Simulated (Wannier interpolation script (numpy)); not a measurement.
# The intrinsic spin Hall effect of MoP

MoP (space group P6̄m2, No. 187), a = 3.223 Å and c = 3.191 Å. Bands with spin–orbit coupling from PBEsol in the unnamed code were turned into Wannier functions on 5 × 5 × 4 k-points and interpolated to 95 × 95 × 76 for the sum, with Fermi occupations at 300 K. The component σ^z_xy gives the flow along x of spin along z when the field points along y; the unit is (ħ/e) S/cm, and numbers given in ħ/2e are twice as large. Here x lies along a and z along c.

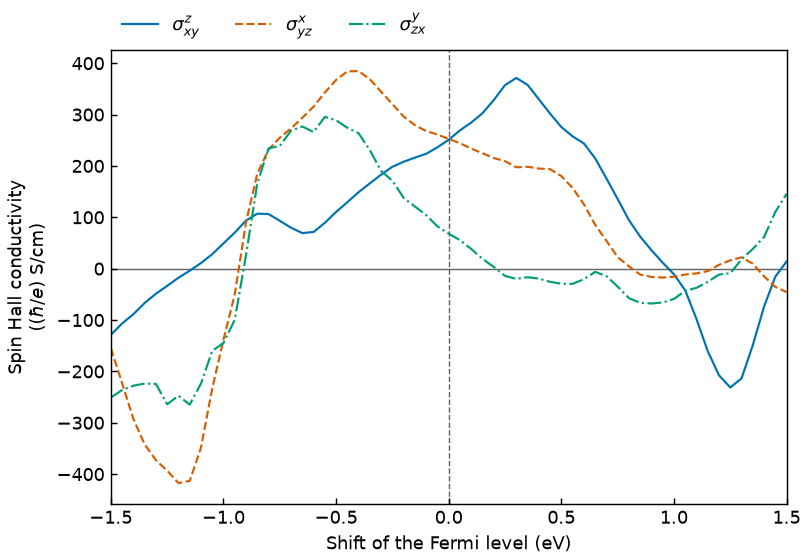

At the Fermi level the component σ^z_xy is 251 (ħ/e) S/cm. Within 0.1 eV to either side it lies between 224 and 285 (ħ/e) S/cm. σ^z_xy changes sign at about −1.15, +1.00 and +1.50 eV. σ^z_xy lies farthest from zero at +0.30 eV, with 371 (ħ/e) S/cm. Other potentials or Wannier functions can move such values by a tenth or more. Small kinks in the curve can come from the finite mesh. The other components shown are σ^x_yz = 253 and σ^y_zx = 68 (ħ/e) S/cm at the Fermi level, so the response depends on how spin and current lie to the crystal axes. Moving along the axis means filling or emptying the same bands, so it only hints at what an alloy would do. Only the intrinsic part is computed, which comes from the bands of the perfect crystal; scattering at impurities adds to it in experiment.

Cost of the run (Wannier interpolation script, sums over meshes up to 95×95×76, PBEsol, spin-orbit, MoP, 2 atoms, k-mesh 5×5×4, cutoff 420 eV): 35 s of wall time on 4 threads of Intel Xeon Platinum 8559C (Emerald Rapids), shared host. The earlier runs whose files it reads are not counted.
